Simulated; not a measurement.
# Angle-resolved view of the (210) face of CsCl-type YCu (slab Y6Cu5), part 2 of 2

Aim: the bands that angle-resolved photoemission would see on the (210) face of CsCl-type YCu (slab Y6Cu5), and the vacuum level.

DFT, LDA, plane-wave PAW, default files, scalar-relativistic.

So far. Step 2 (The crystal that the slab is cut from): At this lattice the functional leaves a pressure of -5.0 GPa, which narrows the bands against the functional's own equilibrium. At the Fermi level the DOS is 1.12 states/eV a cell, and on the broadened curves Y 4d holds 69 % of the total there.

### Step 4. Layer-resolved bands, DOS and potential

This is the main run. States are solved along the surface zone's path and weighed by where they lie along the normal, since photoemission sees the top layers.

input.yaml

```yaml
crystal:
  lattice:
    - [3.45811539, 0.0, 0.0]
    - [0.0, 7.7325810861, 0.0]
    - [0.0, 0.0, 21.7325810861]
  atoms:
    - { symbol: "Y", position: [1.0, 0.196669184, 0.6690448846] }
    - { symbol: Cu, position: [0.5, 0.9278231343, 0.6271640416] }
    - { symbol: "Y", position: [1.0, 0.6227192254, 0.6031740643] }
    - { symbol: Cu, position: [0.5, 0.326224722, 0.5793575087] }
    - { symbol: "Y", position: [1.0, 0.01943911, 0.535580592] }
    - { symbol: Cu, position: [0.5, 0.71943911, 0.5] }
    - { symbol: "Y", position: [1.0, 0.41943911, 0.464419408] }
    - { symbol: Cu, position: [0.5, 0.112653498, 0.4206424913] }
    - { symbol: "Y", position: [1.0, 0.8161589946, 0.3968259357] }
    - { symbol: Cu, position: [0.5, 0.5110550857, 0.3728359584] }
    - { symbol: "Y", position: [1.0, 0.242209036, 0.3309551154] }
kpoints:
  mp_grid: { grid: [12, 6, 1] }
scf:
  occupations: { method: fermi_dirac, width: 0.05 }
  n_extra_bands: 16
hamiltonian:
  xc: lda
  pseudopotentials: { kind: paw }
output:
  forces: true
  write_potential: true
  volumetric_format: []
  dos:
    projected: true
    de: 0.05
    e_range: [-30, 12]
    method: { smearing: { sigma: 0.15, scheme: gaussian } }
  eigenstates:
    kpoints:
      - [0.5, 0.0, 0.0]
      - [0.45833333, 0.0, 0.0]
      - [0.41666667, 0.0, 0.0]
      - [0.375, 0.0, 0.0]
      - [0.33333333, 0.0, 0.0]
      - [0.29166667, 0.0, 0.0]
      # [... 28 more points ...]
      - [0.5, 0.16666667, 0.0]
      - [0.5, 0.08333333, 0.0]
    e_range: [-8.0, 4.0]
    unfold:
      supercell_matrix: [[1, 0, 0], [0, 1, 0], [0, 0, 1]]
      layers:
        axis: 3
        edges: [0.1469, 0.431586, 0.431686, 0.568312, 0.568412, 0.853099]
```

On the command line:

```sh
dft run input.yaml --threads 4 --pin off --max-ram 14336MiB --backend cpu --events-out ev --progress --plain --runs-dir out
```

Numbers of over 12 decimals in the logs are rounded to 6 here.

Log:

```text
[...]
Crystal: 11 atoms, lattice volume = 581.133 Å³
Basis set: ecut = 420 eV, 11351 PW (Γ)
Bands: 97, of which v1, the nominal top of the filled ones, is band 81 counted from 1 (80 counted from 0)
Symmetry: 4 space group operations
[...]
k-points: 28 of 72
[...]
SCF iter   1: F=—  HF=-55249.937866 eV  |F-HF|=—  |Δ(HF+E_count)|=         —  Δρ=8.19e-3  dr2=2.89e-1  ethr=1.77e-3  ⟨swp⟩=7.9  Hψ=10604  notcnv=0  defer=2
[...]
SCF iter  11: F=-55249.883352 eV  HF=-55249.883352 eV  |F-HF|=1.12e-8  |Δ(HF+E_count)|=   4.33e-8  Δρ=1.90e-6  dr2=1.68e-8  ethr=6.21e-11  ⟨swp⟩=17.0  Hψ=18878  notcnv=0
SCF 1 converged in 11 iterations: F = -55249.883352 eV  dr2 = 1.68e-8
[...]
SCF converged after 11 iterations
Free energy (F): -55249.883352 eV
[...]
Internal energy: -55249.832514 eV  (E = F + TS)
E sigma→0 (E₀):  -55249.857933 eV
Entropy (-TS):   -0.050838 eV (-4.622 meV/atom)
Fermi energy:    2.992463 eV
[...]
--- Forces (eV/Å), atoms counted from 1 ---
  atom   1  Y      0.00000000    -0.01859664     0.00170001
  atom   2  Cu     0.00000000     0.00111918    -0.01540171
  atom   3  Y      0.00000000     0.03346311    -0.00090080
  atom   4  Cu     0.00000000    -0.01160949    -0.00065205
  atom   5  Y      0.00000000    -0.01770612    -0.75033998
  atom   6  Cu     0.00000000     0.00000000     0.00000000
  atom   7  Y      0.00000000     0.01770612     0.75033998
  atom   8  Cu     0.00000000     0.01160949     0.00065205
  atom   9  Y      0.00000000    -0.03346311     0.00090080
  atom  10  Cu     0.00000000    -0.00111918     0.01540171
  atom  11  Y      0.00000000     0.01859664    -0.00170001
  max |Σ_I F_I| component: 1.61e-16 eV/Å
--- Band table (eV; the first three rows and the last of 28) ---
  k-point 0: bands = [... 77 lower, 1.9427, 2.6289, 3.1957, 3.2494, 3.3678, 3.3700, 3.4868, 3.6537, ... 12 higher]
  k-point 1: bands = [... 77 lower, 2.0769, 2.6571, 3.2001, 3.2572, 3.3355, 3.3436, 3.4007, 3.6319, ... 12 higher]
  k-point 2: bands = [... 77 lower, 2.5063, 2.6842, 3.0804, 3.2411, 3.2562, 3.3142, 3.3950, 3.4885, ... 12 higher]
  k-point 27: bands = [... 77 lower, 1.5652, 2.0244, 2.1374, 2.4735, 2.5310, 3.5356, 3.7664, 3.8207, ... 12 higher]
```

Elapsed: 56 s, on 4 threads of Arm Neoverse V2, shared host; peak memory 2.3 GiB; 3.7 min of CPU time.

This step gave:

```
free energy                                    : -55249.8834 eV
energy at zero smearing                        : -55249.8579 eV
smearing term TS                               : 0.05084 eV
Fermi energy                                   : 2.992 eV
share of occupied states in no projected shell : 0.0101 of the occupied states in the window
DOS at the Fermi level                         : 6.662 states/eV/cell
work function, upper face                      : 3.281 eV
work function, lower face                      : 3.281 eV
```

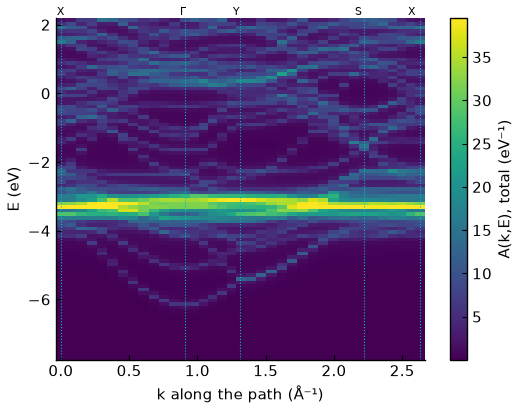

A(k,E), total over k along the path and E. Zero: Fermi level.

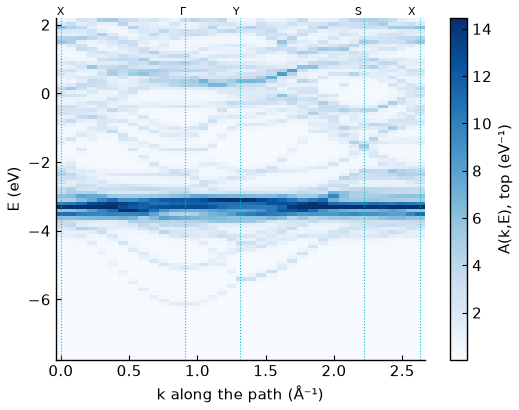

A(k,E), top over k along the path and E. Zero: Fermi level.

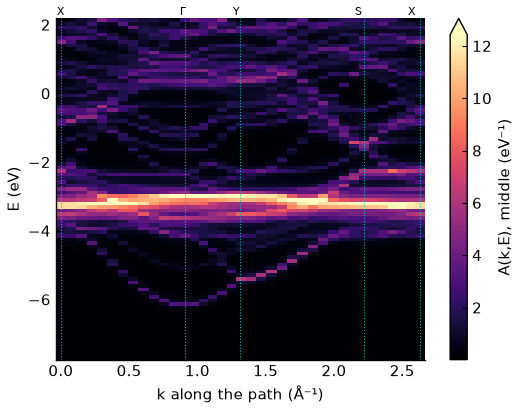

A(k,E), middle over k along the path and E. Zero: Fermi level.

Peaks of A(k,E) at the labelled points: for each region the eleven nearest the zero at most, each over 6 % of that point's highest, and the highest may be left out; weight and spread sum the levels within three half widths or 0.3 eV, so near peaks share levels. Peaks of the spectral function, the first 40 of 132 rows:

```
point  weight on  E (eV)  A (1/eV)  weight near the peak  rms spread of levels (eV)
    X      total   -1.38     6.777                     1                          0
    X      total   -0.84     13.04                     3                      0.117
    X      total    -0.6     8.386                     5                      0.187
    X      total   -0.48      9.45                     3                      0.084
    X      total    -0.4      9.14                     3                      0.084
    X      total   -0.06     7.683                     3                      0.101
    X      total     0.1     9.157                     3                      0.101
    X      total    0.16     8.809                     3                      0.101
    X      total    0.54     8.004                     2                      0.056
    X      total    0.64     8.001                     3                      0.159
    X      total    0.92     6.969                     2                      0.134
    X        top   -1.38       2.6                 0.388                          0
    X        top   -0.84     3.706                 0.878                      0.119
    X        top    -0.6     2.695                 1.552                      0.186
    X        top   -0.46     3.018                 0.996                      0.086
    X        top    -0.4     3.263                 0.996                      0.086
    X        top   -0.06     3.055                 1.301                      0.099
    X        top     0.1     4.063                 1.301                      0.099
    X        top    0.16     3.917                 1.301                      0.099
    X        top    0.54     2.379                 0.678                      0.055
    X        top    0.64     3.096                 1.033                      0.155
    X        top    0.92     2.481                 0.764                      0.134
    X     middle   -1.38     1.572                 0.224                          0
    X     middle   -0.84     5.622                 1.244                      0.113
    X     middle    -0.6     2.993                 1.894                      0.184
    X     middle   -0.48     3.472                 1.006                       0.08
    X     middle   -0.06     1.569                 0.397                      0.105
    X     middle     0.1     1.025                 0.397                      0.105
    X     middle    0.16      0.97                 0.397                      0.105
    X     middle    0.54     3.242                 0.642                       0.05
    X     middle    0.64     1.805                 0.933                      0.167
    X     middle    0.92     2.002                  0.47                       0.13
    X     middle    1.54     5.535                 1.051                      0.025
    Γ      total   -1.66       6.6                     1                          0
    Γ      total   -1.26     7.022                     2                      0.104
    Γ      total   -1.06     6.755                     2                      0.104
    Γ      total   -0.36     6.713                     1                          0
    Γ      total    0.24     12.01                     5                      0.102
    Γ      total    0.38     15.72                     6                      0.151
    Γ      total    0.48     9.953                     7                      0.179
```

The DOS has structure finer than the step of the table below, so its rows give means over 2 eV, whole bins alone (the curve runs from -25.3 to 1.93 eV). Peaks (eV: height): total -22.9: 43.8, -3.3: 75.0, 0.6: 16.9; Cu 3d -3.3: 69.7; Y 4d -3.5: 4.03, -0.3: 7.10, 0.6: 13.3; Y 5s -4.6: 1.05, -3.6: 0.973, -0.8: 1.93, 0.7: 1.01; Cu 4s -4.1: 2.51, -2.4: 1.73, -0.3: 0.508.

* holds the states left over by the projection beside any projected weight of its own, shared among the starred shells. DOS against E, zero at the Fermi level; means over each step; 7 of 8 lines; values in states/eV/cell:

```
E (eV)  total    Cu 3d    Y 4d    Y 5s   Cu 4s   Y 5p*   Cu 4p*
   -24   5.68  0.00943  0.0297  0.0142  0.0399       0   1.3e-4
   -22   12.3   0.0228  0.0727  0.0340  0.0469       0   2.6e-4
   -20      0        0       0       0       0       0        0
   -18      0        0       0       0       0       0        0
   -16      0        0       0       0       0       0        0
   -14      0        0       0       0       0       0        0
   -12      0        0       0       0       0       0        0
   -10      0        0       0       0       0       0        0
    -8      0        0       0       0       0       0        0
    -6  0.627  0.00759  0.0199   0.318   0.265  0.0146  0.00138
    -4   23.5     19.3    1.93   0.831    1.24   0.148   0.0289
    -2   7.91     4.53    1.77   0.759   0.687   0.106   0.0585
     0   11.3    0.649    8.20    1.08   0.347   0.605    0.467
```

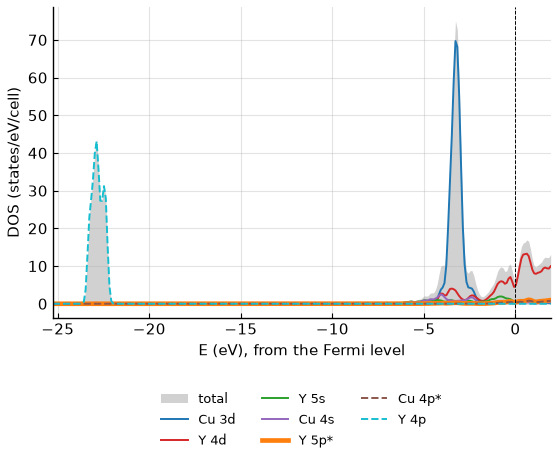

DOS against E.

Simulated valence spectra by photon energy, shown to 13 eV, since a deeper line would dwarf them at some energies; the 100 % can be that line's tail at the edge; this run's widths, added to any smearing of the DOS itself: Gaussian 0.6 eV, Lorentzian 0.1 eV plus 0.03 an eV of depth. Table of intensity by binding energy, zero at the Fermi level; values in % of the maximum within 13 eV:

```
binding energy (eV)  21.2 eV  40.8 eV  400 eV  1486.7 eV  9251.7 eV
                  0     44.4     7.96    2.67       5.51       23.9
                  2     26.3     9.58    7.21       9.37       39.0
                  4     46.3     28.5    25.6       28.7       78.3
                  6     1.18    0.843   0.671       1.35       16.9
                  8    0.286    0.304   0.200      0.368       2.05
                 10    0.142    0.243   0.116      0.318       2.10
                 12        -    0.264  0.0927      0.368       2.72
```

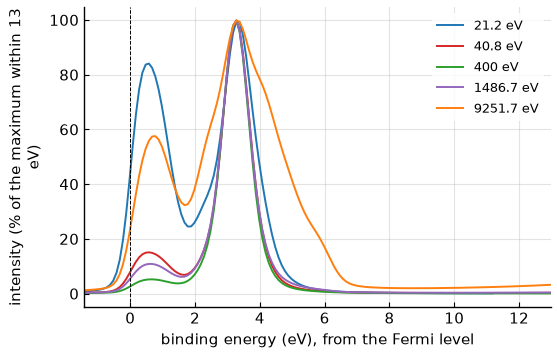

Intensity, plotted against binding energy.

Maxima picked by a test of local sharpness, so broad peaks and shoulders can be missing; peaks within 0.45 eV of a curve's cut are left out. Valence peaks, by row:

```
photon energy (eV)  binding energy (eV)  height (% of the maximum within 13 eV)  main shell  its share (%)
              21.2                  3.3                                     100       Cu 3d          57.76
              21.2                 0.55                                   84.24        Y 4d          97.72
              40.8                22.85                                   100.7        Y 4p          99.64
              40.8                 3.25                                     100       Cu 3d          93.44
              40.8                 0.55                                    15.1        Y 4d          84.57
               400                22.85                                   19.91        Y 4p          99.14
               400                 3.25                                     100       Cu 3d          98.29
               400                 0.65                                   5.219        Y 4d          55.73
              1487                22.85                                   149.7        Y 4p          99.74
              1487                 3.25                                     100       Cu 3d          94.65
              1487                  0.6                                   10.88        Y 4d          63.72
              9252                 22.8                                    1235        Y 4p          99.69
              9252                  3.3                                     100       Cu 3d          52.74
              9252                 0.75                                   57.69        Y 5s          64.28
```

From the Fermi level. The planar mean, electrostatic potential by z:

```
z (Å)  planar mean, electrostatic potential (eV)
    0                                       3.28
    1                                       3.28
    2                                       3.28
    3                                       3.28
    4                                       3.25
    5                                       3.06
    6                                       1.83
    7                                      -4.14
    8                                      -8.23
    9                                      -8.73
   10                                      -5.79
   11                                      -7.16
   12                                      -6.22
   13                                      -9.51
   14                                      -7.35
   15                                      -2.48
   16                                       2.40
   17                                       3.15
   18                                       3.26
   19                                       3.28
   20                                       3.28
   21                                       3.28
```

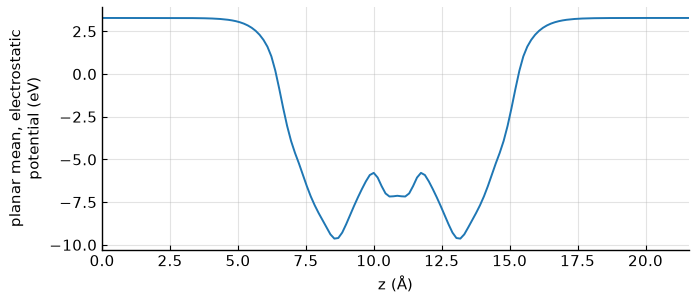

Planar mean, electrostatic potential, plotted against z.

The intensity has structure finer than the step of the table below, so its rows give means over 1 eV, whole bins alone (the curve runs from -25.3 to 1.43 eV). Peaks (eV: height): Y L-beta2 -0.7: 99.9; Cu L-alpha -3.3: 99.8.

Shapes are the site's partial DOS without matrix elements, which overweights lines from ligand s bands. Intensity against emission energy less the core level's binding energy, zero at the Fermi level; means over each step; values in % of the unpolarised maximum:

```
emission energy less the core level's binding energy (eV)  Y L-beta2  Cu L-alpha
                                                      -24       1.33      0.0730
                                                      -23       2.15       0.127
                                                      -22       1.74       0.103
                                                      -21      0.978      0.0710
                                                      -20      0.678      0.0691
                                                      -19      0.589      0.0746
                                                      -18      0.581      0.0835
                                                      -17      0.612      0.0951
                                                      -16      0.673       0.110
                                                      -15      0.760       0.129
                                                      -14      0.879       0.154
                                                      -13       1.04       0.187
                                                      -12       1.26       0.233
                                                      -11       1.56       0.297
                                                      -10       2.00       0.393
                                                       -9       2.68       0.544
                                                       -8       3.80       0.804
                                                       -7       5.94        1.31
                                                       -6       10.9        2.57
                                                       -5       24.7        7.58
                                                       -4       52.5        44.2
                                                       -3       64.5        78.8
                                                       -2       68.2        18.2
                                                       -1       93.0        5.47
                                                        0       73.4        2.64
```

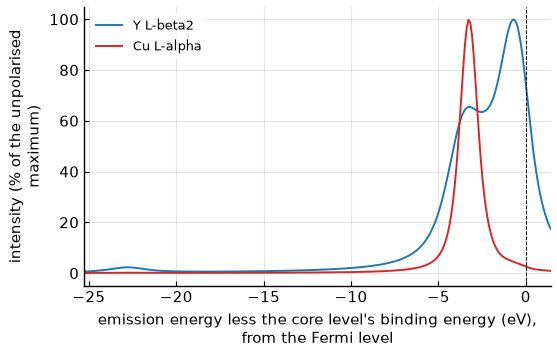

Intensity, plotted against emission energy less the core level's binding energy.

Window up to 1.9 eV. Shell moments, by row:

```
element  shell  occupied states an atom  centre of occupied part (eV)  rms width of occupied part (eV)  centre up to the window's top (eV)  rms width up to the window's top (eV)
      Y     5s                    0.888                         -3.02                            3.226                              -2.202                                   3.31
      Y     4p                    5.908                        -22.82                           0.3175                              -22.82                                 0.3175
      Y    5p*                   0.1663                        -1.896                            1.609                             -0.1565                                  1.819
      Y     4d                    2.231                         -2.12                            2.932                             -0.2949                                   2.45
     Cu     4s                   0.9896                        -4.119                            3.841                              -3.594                                   3.96
     Cu    4p*                   0.1067                        -1.125                            1.403                              0.3552                                  1.365
     Cu     3d                    9.677                         -3.23                           0.8598                              -3.153                                  1.015
```

The spectra weight each projected shell by its atomic cross section (Dirac–Hartree–Slater) and angular factor, for linear light with the analyser at 10° from the polarisation. Broadening, on top of any smearing of the DOS itself: a Gaussian of 0.6 eV and a Lorentzian of 0.1 eV plus 0.03 times the binding energy (full widths), Fermi edge at 77 K. Each atom is damped by exp[−depth/(λ cos θ)], θ = 0° from the normal, λ from the universal curve. Curves are cut 10 eV under the photon energy, above any shell that the free atom's threshold puts out of reach, or at the lower edge of the window: 11.2 eV at 21.2 eV, 25.3 eV at 40.8 eV, 25.3 eV at 400 eV, 25.3 eV at 1486.7 eV and 25.3 eV at 9251.7 eV. A star in tables and legends marks shells that hold the states left over by the projection (1.0 % of the filled ones), a stand-in for orbitals that the files don't project on. Dipole terms alone, which is rough above 3 keV; no background, satellites or final-state effects.

How the area divides among the shells (%):

```
shell  21.2 eV  40.8 eV  400 eV  1486.7 eV  9251.7 eV
 Y 5s      0.4      0.4     0.4        1.1        4.8
 Y 4p      0.0     56.6    22.8       66.6       87.0
 Y 4d     73.7      9.4     4.5        4.1        0.7
Cu 4s      0.3      0.3     0.5        1.5        5.0
Cu 3d     25.3     33.3    71.7       26.6        2.4
```

Regions along c: top from 12.4 to 18.5 Å, middle from 9.4 to 12.4 Å. The top region's edge passes close to a layer, so the weights are only a guide.

The largest force component on a free atom is 0.033 eV/Å, a little over the usual target of 0.03 eV/Å. At the Fermi level the DOS is 6.66 states/eV a cell, and on the broadened curves Y 4d holds 71 % of the total there.

### Step 5. Summary of results

* work function: 3.28 eV
* Cu 3d centre of the filled part above −10 eV, from the plotted curve, middle: -3.15 eV
* Y 4d centre of the filled part above −10 eV, from the plotted curve, middle: -2.02 eV
* Y 4d centre of the filled part above −10 eV, from the plotted curve, layer 1: -1.51 eV
* Y 4d centre of the filled part above −10 eV, from the plotted curve, layer 3: -1.68 eV

**Reading.** The Fermi level of the (210) face of CsCl-type YCu (slab Y6Cu5) lies 3.28 eV below the vacuum. Only the strongest levels a point were stored, too few to count surface states. At 21.2 eV the valence spectrum has its highest listed peaks within 10.8 eV at 0.6 eV (Y 4d) and 3.3 eV (Cu 3d). At 1486.7 eV the valence spectrum has its highest listed peak within 13 eV at 3.2 eV (Cu 3d), and the deeper Y 4p line at 22.9 eV is higher still (without the spin–orbit splitting that a measurement shows). The shell named is the one with most of the intensity, cross sections included, not always the one with most states there. The structure comes from a computed Materials Project entry, not from a measurement. Small or evenly spaced maxima in the DOS and spectra can be ripples of the k-mesh or the slab's few quantum-well levels. The slab's own atoms span 7.3 Å, so bulk bands appear as a few quantum-well levels, and states of the two faces can mix.

[Logs are printed without paths, hosts, clocks, repeated set-up lines and the standing remarks that a program may print on its own settings, such as how far it seeks lower states.]

[Hosts, paths, dates, database ids (printed as entryN), source tags and the programs' standing remarks are cut or masked in the printed files.]

[Maps of the electrostatic potential energy from the program leave out the sawtooth potential of an applied field or a dipole correction, so their vacuum need not be flat; work functions include it.]
